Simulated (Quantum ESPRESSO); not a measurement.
# Electron bands of Mg₂Si

Mg₂Si (space group Fm3̄m, No. 225), with a = 6.350 Å. These bands were computed with PBE in Quantum ESPRESSO (a plane-wave cutoff of 1034 eV). Dots are the computed points. Zero is the top of the valence band.

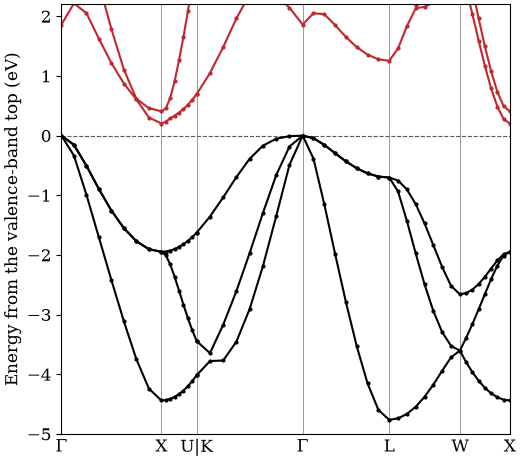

On the lines shown, the highest filled state is at Γ, the lowest empty one at X. That makes an indirect gap of 0.20 eV. Vertical transitions start at 1.86 eV, at Γ. The uppermost set of filled bands, three in number, spans 4.8 eV on these lines. Gaps from PBE tend to fall short of measured ones, often by a third or more.

| point | highest filled (eV) | lowest empty (eV) | difference (eV) |
| --- | --- | --- | --- |
| Γ | 0.00 | 1.86 | 1.86 |
| X | −1.95 | 0.20 | 2.15 |
| U | −1.63 | 0.70 | 2.32 |
| K | −1.63 | 0.70 | 2.32 |
| L | −0.70 | 1.25 | 1.96 |
| W | −2.66 | 2.67 | 5.33 |

Some of these levels lie outside the frame of the plot.

Wall times in the study that this comes from, which may hold more runs than are used here (Quantum ESPRESSO's pw.x, PBE, Mg2Si, 3 atoms, cutoff 76 Ry), all on 4 MPI ranks of Arm Neoverse V1, shared host:

| run | k-mesh | wall time |
| --- | --- | --- |
| SCF | 6×6×6 | 6.8 s |
| bands at fixed density | – | 6.1 s |

Each time is that of one step. Some steps read the files of earlier runs, which need not all be listed here.

[This study's Quantum ESPRESSO runs used version 7.5.]
